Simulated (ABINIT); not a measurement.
## Beyond one shot: KZnF3 (Pm-3m)

Aim: iterate the self-energy on KZnF3 (Pm-3m) and follow the gap from cycle to cycle.

Calculated with ABINIT 10.8.3; LDA and many-body steps on it, plane waves.

### 1. The structure

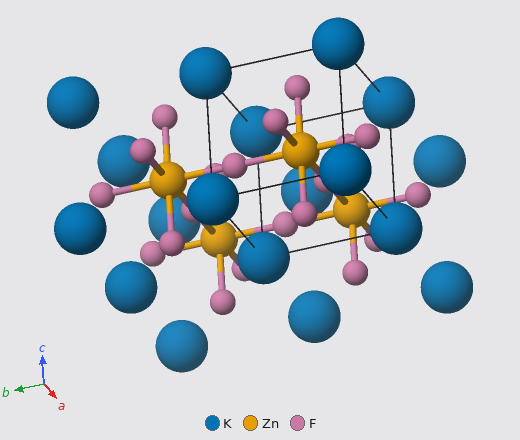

The cell as given, from a free direction (potassium blue, zinc orange, fluorine pink). 2×2×1 cells are drawn. Some periodic images of atoms are drawn too.

The cell and positions come from the Crystallography Open Database and are kept as given unless a step says otherwise.

### 2. Empty states on the mesh, 2×2×2 mesh, 56 bands

This step: ABINIT 10.8.3; DFT, LDA, plane waves, norm-conserving pseudopotentials.

The sums over transitions need many empty states on a uniform mesh; this step solves for them.

run.abi

```
acell 3*1.0 Angstrom
rprim 
  4.050000000000 0.000000000000 0.000000000000
  0.000000000000 4.050000000000 0.000000000000
  0.000000000000 0.000000000000 4.050000000000
ntypat 3
znucl 19 30 9
natom 5
typat 1 2 3 3 3
xred 
  0.000000000000 0.000000000000 0.000000000000
  0.500000000000 0.500000000000 0.500000000000
  0.500000000000 0.500000000000 0.000000000000
  0.000000000000 0.500000000000 0.500000000000
  0.500000000000 0.000000000000 0.500000000000
pp_dirpath "pseudos"
pseudos "K.upf, Zn.upf, F.upf"
ecut 36
ngkpt 2 2 2
nshiftk 1
shiftk 0 0 0
kptopt 1
chksymbreak 0
iscf -2
irdden 1
istwfk *1
nband 56
nbdbuf 4
tolwfr 1e-09
nstep 60
prtvol 0
indata_prefix "in"
outdata_prefix "out"
tmpdata_prefix "tmp"
```

The run is started by

```bash
OMP_NUM_THREADS=1 mpirun -n 4 abinit run.abi > log
```

Numbers of over 12 decimals in the logs are rounded to 6 here.

Log:

```text
.Version 10.8.3 of ABINIT. v10.8.2 released Aug 2026.

 Symmetries : space group Pm -3 m (#221); Bravais cP (primitive cubic)
[... echo of the input left out ...]
== DATASET  1 ==================================================================
-   mpi_nproc: 4, omp_nthreads: 1 (-1 if OMP is not activated)

--- !DatasetInfo
iteration_state: {dtset: 1, }
dimensions: {natom: 5, nkpt: 4, mband: 56, nsppol: 1, nspinor: 1, nspden: 1, mpw: 4680, }
cutoff_energies: {ecut:  36.0, pawecutdg:  -1.0, }
[...]
0.85031    0.85031    0.85031    0.88546    0.88546    0.88546    0.94014    1.11554
   1.11554    1.11554    1.11770    1.11770    1.11770    1.17929    1.17929    1.26893
 prteigrs : prtvol=0 or 1, do not print more k-points.

== END DATASET(S) ==============================================================
================================================================================

 -outvars: echo values of variables after computation  --------
            nband          56
             nkpt           4
          spgroup         221
 [... the other variables as echoed above ...]

 Calculation completed.
```

Elapsed: 10 s, on 4 MPI ranks of Arm Neoverse V2, shared host; peak memory 0.28 GiB.

Numbers from this step:

* gap: 3.736 eV
* k of the valence top: 0.5, 0.5, 0.5
* k of the conduction bottom: 0, 0, 0
* least direct gap: 5.433 eV
* k points computed: 4
* lowest point of the top converged band, above the valence top: 28.69 eV

On this mesh the gap is 3.736 eV.

The density comes from a self-consistent run that is not shown.

### 3. Screening, 2×2×2 mesh, 52 bands, screening to 87.1 eV

The RPA dielectric matrix is built and inverted for each q.

This step: RPA screening on LDA, plane waves, norm-conserving pseudopotentials.

Changes to run.abi since step 2:

```diff
@@ -23,10 +23,11 @@
 chksymbreak 0
-iscf -2
-irdden 1
 istwfk *1
-nband 56
-nbdbuf 4
-tolwfr 1e-09
-nstep 60
-prtvol 0
+occopt 1
+irdwfk 1
+optdriver 3
+nband 52
+ecuteps 3.2
+inclvkb 2
+awtr 1
+symchi 1
 indata_prefix "in"
```

Log:

```text
.Version 10.8.3 of ABINIT. v10.8.2 released Aug 2026.

 Symmetries : space group Pm -3 m (#221); Bravais cP (primitive cubic)
[... echo of the input left out ...]
== DATASET  1 ==================================================================
-   mpi_nproc: 4, omp_nthreads: 1 (-1 if OMP is not activated)

--- !DatasetInfo
iteration_state: {dtset: 1, }
dimensions: {natom: 5, nkpt: 4, mband: 52, nsppol: 1, nspinor: 1, nspden: 1, mpw: 4680, }
cutoff_energies: {ecut:  36.0, pawecutdg:  -1.0, }
electrons: {nelect:   5.00000000E+01, charge:   0.00000000E+00, occopt:   1.00000000E+00, tsmear:   1.00000000E-02, }

 SCREENING: Calculation of the susceptibility and dielectric matrices

 Based on a program developped by R.W. Godby, V. Olevano, G. Onida, and L. Reining.
 Incorporated in ABINIT by V. Olevano, G.-M. Rignanese, and M. Torrent.
.Using double precision arithmetic ; gwpc =  8

[... cell and pseudopotentials left out ...]
--------------------------------------------------------------------------------

 ==== K-mesh for the wavefunctions ====
 Number of points in the irreducible wedge :     4
[... list of points left out ...]
 Together with 48 symmetry operations and time-reversal symmetry
 yields     8 points in the full Brillouin Zone.

 ==== Q-mesh for the screening function ====
 Number of points in the irreducible wedge :     4
[... list of points left out ...]
 Together with 48 symmetry operations and time-reversal symmetry
 yields     8 points in the full Brillouin Zone.

 setmesh: FFT mesh size selected  =    27x   27x   27
          total number of points  =        19683

 vcoul_init : cutoff-mode = AUXILIARY_FUNCTION
 q-points for optical limit:   1
     1)      0.000010    0.000020    0.000030

- screening: taking advantage of time-reversal symmetry
- Maximum band index for partially occupied states nbvw = 25
- Remaining bands to be divided among processors   nbcw = 27
- Number of bands treated by each node ~6

 Number of electrons calculated from density =   50.0000; Expected =   50.0000
 average of density, n =  0.111534
 r_s =    1.2887
 omega_plasma =   32.2151 [eV]

 calculating chi0 at frequencies [eV] :
  1    0.000000E+00    0.000000E+00
  2    0.000000E+00    3.221512E+01

--------------------------------------------------------------------------------
  q-point number  1        q = ( 0.000000, 0.000000, 0.000000) [r.l.u.]
--------------------------------------------------------------------------------
[... chi0 elements left out ...]
 For q-point:  0.000010 0.000020 0.000030
  dielectric constant =   2.3415
  dielectric constant without local fields =   2.4518

  Average fulfillment of the sum rule on Im[epsilon] for q-point    1 :     18.71  [%]
[... wings left out ...]
  q-point number  2        q = ( 0.500000, 0.000000, 0.000000) [r.l.u.]
--------------------------------------------------------------------------------
[... chi0 elements left out ...]
  Average fulfillment of the sum rule on Im[epsilon] for q-point    2 :     25.17  [%]

 [... 2 further q-points ...]
```

The job ended after 5.2 s (4 MPI ranks; peak memory 0.55 GiB).

Numbers from this step:

* ε∞ with local fields, on this mesh, along the program's q direction: 2.341
* the same without local fields: 2.452
* plasma frequency: 32.22 eV
* plane waves in the screening matrix: 123

Local fields lower ε∞ by 4 %. On a Γ-centred mesh this coarse the value itself is usually too large, while a short band sum pulls it down.

### 4. G0W0

The self-energy is evaluated for the states that the input lists, and the levels follow from it, in one-shot runs by the linearised quasiparticle equation.

This step: G0W0 on LDA, plane waves, norm-conserving pseudopotentials.

Changes to run.abi since step 3:

```diff
@@ -26,8 +26,17 @@
 irdwfk 1
-optdriver 3
+optdriver 4
 nband 52
+gwcalctyp 0
+ecutsigx 36
+symsigma 1
+nkptgw 2
+kptgw 
+  0.5000000000 0.5000000000 0.5000000000
+  0.0000000000 0.0000000000 0.0000000000
+bdgw 
+  24 28
+  23 28
 ecuteps 3.2
-inclvkb 2
-awtr 1
-symchi 1
+irdscr 1
+ppmodel 1
 indata_prefix "in"
```

Log:

```text
.Version 10.8.3 of ABINIT. v10.8.2 released Aug 2026.

 Symmetries : space group Pm -3 m (#221); Bravais cP (primitive cubic)
[... echo of the input left out ...]
== DATASET  1 ==================================================================
-   mpi_nproc: 4, omp_nthreads: 1 (-1 if OMP is not activated)

--- !DatasetInfo
iteration_state: {dtset: 1, }
dimensions: {natom: 5, nkpt: 4, mband: 52, nsppol: 1, nspinor: 1, nspden: 1, mpw: 4680, }
cutoff_energies: {ecut:  36.0, pawecutdg:  -1.0, }
electrons: {nelect:   5.00000000E+01, charge:   0.00000000E+00, occopt:   1.00000000E+00, tsmear:   1.00000000E-02, }

 SIGMA: Calculation of the GW corrections

 Based on a program developped by R.W. Godby, V. Olevano, G. Onida, and L. Reining.
 Incorporated in ABINIT by V. Olevano, G.-M. Rignanese, and M. Torrent.
.Using double precision arithmetic ; gwpc =  8

[... cell and pseudopotentials left out ...]
--------------------------------------------------------------------------------

 ==== K-mesh for the wavefunctions ====
 Number of points in the irreducible wedge :     4
[... list of points left out ...]
 Together with 48 symmetry operations and time-reversal symmetry
 yields     8 points in the full Brillouin Zone.

 ==== Q-mesh for screening function ====
 Number of points in the irreducible wedge :     4
[... list of points left out ...]
 Together with 48 symmetry operations and time-reversal symmetry
 yields     8 points in the full Brillouin Zone.

 vcoul_init : cutoff-mode = AUXILIARY_FUNCTION
 q-points for optical limit:   1
     1)      0.000010    0.000020    0.000030
 setmesh: FFT mesh size selected  =    45x   45x   45
          total number of points  =        91125

 Number of electrons calculated from density =   50.0000; Expected =   50.0000
 average of density, n =  0.111534
 r_s =    1.2887
 omega_plasma =   32.2151 [eV]

 === KS Band Gaps ===
  >>>> For spin  1
   Minimum direct gap =   5.4333 [eV], located at k-point      :   0.0000  0.0000  0.0000
   Fundamental gap    =   3.7358 [eV], Top of valence bands at :   0.5000  0.5000  0.5000
                                       Bottom of conduction at :   0.0000  0.0000  0.0000
 SIGMA fundamental parameters:
 PLASMON POLE MODEL  1
 number of plane-waves for SigmaX                 4625
 number of plane-waves for SigmaC and W            123
 number of plane-waves for wavefunctions          4625
 number of bands                                    52
 number of independent spin polarizations            1
 number of spinorial components                      1
 number of k-points in IBZ                           4
 number of q-points in IBZ                           4
 number of symmetry operations                      48
 number of k-points in BZ                            8
 number of q-points in BZ                            8
 number of frequencies for dSigma/dE                 9
 frequency step for dSigma/dE [eV]                0.25
 number of omega for Sigma on real axis              0
 max omega for Sigma on real axis  [eV]           0.00
 zcut for avoiding poles [eV]                     0.10

 EPSILON^-1 parameters (SCR file):
 dimension of the eps^-1 matrix on file            123
 dimension of the eps^-1 matrix used               123
 number of plane-waves for wavefunctions          4625
 number of bands                                    52
 number of q-points in IBZ                           4
 number of frequencies                               2
 number of real frequencies                          1
 number of imag frequencies                          1

 matrix elements of self-energy operator (all in [eV])

 Perturbative Calculation

--- !SelfEnergy_ee
iteration_state: {dtset: 1, }
kpoint     : [   0.500,    0.500,    0.500, ]
spin       : 1
KS_gap     :    8.371
QP_gap     :   13.352
Delta_QP_KS:    4.982
data: !SigmaeeData |
     Band     E0 <VxcDFT>   SigX SigC(E0)      Z dSigC/dE  Sig(E)    E-E0       E
       24   1.578 -28.882 -36.326   4.998   0.819  -0.220 -30.886  -2.004  -0.426
       25   1.578 -28.882 -36.326   4.998   0.819  -0.220 -30.886  -2.004  -0.426
       26   9.949 -11.845  -5.795  -2.677   0.883  -0.133  -8.867   2.978  12.926
       27   9.949 -11.845  -5.795  -2.677   0.883  -0.133  -8.867   2.978  12.926
       28   9.949 -11.845  -5.795  -2.677   0.883  -0.133  -8.867   2.978  12.926

--- !SelfEnergy_ee
iteration_state: {dtset: 1, }
kpoint     : [   0.000,    0.000,    0.000, ]
spin       : 1
KS_gap     :    5.433
QP_gap     :    9.701
Delta_QP_KS:    4.268
data: !SigmaeeData |
     Band     E0 <VxcDFT>   SigX SigC(E0)      Z dSigC/dE  Sig(E)    E-E0       E
       23  -0.120 -22.302 -29.749   5.356   0.795  -0.258 -23.964  -1.662  -1.781
       24  -0.120 -22.302 -29.749   5.356   0.795  -0.258 -23.964  -1.662  -1.781
       25  -0.120 -22.302 -29.749   5.356   0.795  -0.258 -23.964  -1.662  -1.781
       26   5.314 -13.917  -8.336  -2.609   0.877  -0.140 -11.311   2.606   7.920
       27  10.205 -10.303  -4.442  -2.529   0.893  -0.119  -7.327   2.976  13.181
       28  10.205 -10.303  -4.442  -2.529   0.893  -0.119  -7.327   2.976  13.181

== END DATASET(S) ==============================================================
================================================================================

 -outvars: echo values of variables after computation  --------
           etotal      0.0000000000E+00
            nband          52
             nkpt           4
          spgroup         221
 [... the other variables as echoed above ...]

 Calculation completed.
```

Wall time 3.6 s (4 MPI ranks); peak memory 0.63 GiB; 14 s of CPU time.

Numbers from this step:

| Quantity | Value |
| --- | --- |
| G0W0 gap on the points computed | 8.346 eV |
| starting gap on the mesh | 3.736 eV |
| k of the valence top | 0.5, 0.5, 0.5 |
| k of the conduction bottom | 0, 0, 0 |
| Z at the valence top | 0.819 |
| Z at the conduction bottom | 0.877 |
| least direct G0W0 gap on the computed points | 9.701 eV |

The gap on the mesh goes from 3.74 eV to 8.35 eV, a correction of +4.61 eV.

### 5. QSGW, cycle 1

This step: QSGW on LDA, plane waves, norm-conserving pseudopotentials.

Changes to run.abi since step 4:

```diff
@@ -28,12 +28,16 @@
 nband 52
-gwcalctyp 0
+gwcalctyp 28
 ecutsigx 36
-symsigma 1
-nkptgw 2
+symsigma 0
+nkptgw 4
 kptgw 
+  0.0000000000 0.0000000000 0.0000000000
+  0.5000000000 0.0000000000 0.0000000000
+  0.5000000000 0.5000000000 0.0000000000
   0.5000000000 0.5000000000 0.5000000000
-  0.0000000000 0.0000000000 0.0000000000
 bdgw 
-  24 28
-  23 28
+  12 32
+  12 32
+  12 32
+  12 32
 ecuteps 3.2
@@ -41,2 +45,3 @@
 ppmodel 1
+rhoqpmix 0.3
 indata_prefix "in"
```

Log:

```text
.Version 10.8.3 of ABINIT. v10.8.2 released Aug 2026.

 Symmetries : space group Pm -3 m (#221); Bravais cP (primitive cubic)
[... echo of the input left out ...]
== DATASET  1 ==================================================================
-   mpi_nproc: 4, omp_nthreads: 1 (-1 if OMP is not activated)

--- !DatasetInfo
iteration_state: {dtset: 1, }
dimensions: {natom: 5, nkpt: 4, mband: 52, nsppol: 1, nspinor: 1, nspden: 1, mpw: 4680, }
cutoff_energies: {ecut:  36.0, pawecutdg:  -1.0, }
electrons: {nelect:   5.00000000E+01, charge:   0.00000000E+00, occopt:   1.00000000E+00, tsmear:   1.00000000E-02, }

 SIGMA: Calculation of the GW corrections

 Based on a program developped by R.W. Godby, V. Olevano, G. Onida, and L. Reining.
 Incorporated in ABINIT by V. Olevano, G.-M. Rignanese, and M. Torrent.
.Using double precision arithmetic ; gwpc =  8

[... cell and pseudopotentials left out ...]
--------------------------------------------------------------------------------

 ==== K-mesh for the wavefunctions ====
 Number of points in the irreducible wedge :     4
[... list of points left out ...]
 Together with 48 symmetry operations and time-reversal symmetry
 yields     8 points in the full Brillouin Zone.

 ==== Q-mesh for screening function ====
 Number of points in the irreducible wedge :     4
[... list of points left out ...]
 Together with 48 symmetry operations and time-reversal symmetry
 yields     8 points in the full Brillouin Zone.

 vcoul_init : cutoff-mode = AUXILIARY_FUNCTION
 q-points for optical limit:   1
     1)      0.000010    0.000020    0.000030
 setmesh: FFT mesh size selected  =    45x   45x   45
          total number of points  =        91125

 Number of electrons calculated from density =   50.0000; Expected =   50.0000
[...]
--- !SelfEnergy_ee
iteration_state: {dtset: 1, }
kpoint     : [   0.500,    0.500,    0.000, ]
spin       : 1
KS_gap     :    7.994
QP_gap     :   14.172
Delta_QP_KS:    6.178
data: !SigmaeeData |
     Band     E_DFT   <VxcDFT>   E(N-1)  <Hhartree>   SigX  SigC[E(N-1)]    Z     dSigC/dE  Sig[E(N)]  DeltaE  E(N)_pert E(N)_diago
[...]
--- !SelfEnergy_ee
iteration_state: {dtset: 1, }
kpoint     : [   0.500,    0.500,    0.500, ]
spin       : 1
KS_gap     :    8.371
QP_gap     :   14.188
Delta_QP_KS:    5.817
data: !SigmaeeData |
     Band     E_DFT   <VxcDFT>   E(N-1)  <Hhartree>   SigX  SigC[E(N-1)]    Z     dSigC/dE  Sig[E(N)]  DeltaE  E(N)_pert E(N)_diago
[...]
31    14.186   -14.099    14.186    28.285    -6.562    -2.668     1.000     0.000    -9.230     4.869    19.055    19.050
       32    14.186   -14.099    14.186    28.285    -6.562    -2.669     1.000     0.000    -9.231     4.868    19.054    19.059

 New Fermi energy :        1.382515E-01 Ha ,    3.762014E+00 eV

 === QP Band Gaps ===
  >>>> For spin  1
   Minimum direct gap =  10.4109 [eV], located at k-point      :   0.0000  0.0000  0.0000
   Fundamental gap    =   8.9126 [eV], Top of valence bands at :   0.5000  0.5000  0.0000
                                       Bottom of conduction at :   0.0000  0.0000  0.0000

 writing QP data on file : out_QPS

 Convergence of QP corrections
 >>>>> For spin  1 <<<<<
.  kptgw no:  1; Maximum DeltaE = (  -2.276   0.000) for band index: 20
.  kptgw no:  2; Maximum DeltaE = (  -2.260   0.000) for band index: 20
.  kptgw no:  3; Maximum DeltaE = (  -3.060   0.000) for band index: 21
.  kptgw no:  4; Maximum DeltaE = (  -2.924   0.000) for band index: 20

== END DATASET(S) ==============================================================
================================================================================

 -outvars: echo values of variables after computation  --------
           etotal      0.0000000000E+00
            nband          52
             nkpt           4
          spgroup         221
 [... the other variables as echoed above ...]

 Calculation completed.
```

Run time: 11 s. Hardware: 4 MPI ranks; peak memory 1.1 GiB.

Numbers from this step:

| Property | Result |
| --- | --- |
| quasiparticle gap on the mesh | 8.912 eV |
| gap of the density functional on the mesh | 3.736 eV |
| k of the valence top | 0.5, 0.5, 0 |
| k of the conduction bottom | 0, 0, 0 |
| Z at the valence top | 1 |
| Z at the conduction bottom | 1 |
| least direct quasiparticle gap on the computed points | 10.41 eV |

Against G0W0 in ABINIT (2×2×2 mesh, 52 bands, screening to 87.1 eV, Godby-Needs plasmon pole), the gap moves by +0.566 eV.

(Part 1 of 4 ends here.)

[Paths, hosts, dates, memory and timing lines, banners, echoed tables and standing remarks are left out of the program output.]

[Logs are printed without paths, hosts, clocks, repeated set-up lines and the standing remarks that a program may print on its own settings, such as how far it seeks lower states.]

[Runs of the session that timed out or met a known fault of the program may be left out.]

[Hosts, paths, dates, database ids (printed as entryN), source tags and the programs' standing remarks are cut or masked in the printed files.]

[G0W0 gaps are taken among the corrected bands and points alone; a level outside them can change the order at an edge.]

[Where the unnamed code stands beside ABINIT at settings called matched, ABINIT's density can come from a denser mesh and the files from another edition; pairs whose starting gaps differed by over 0.03 eV were left out, so agreement reads better than it is.]
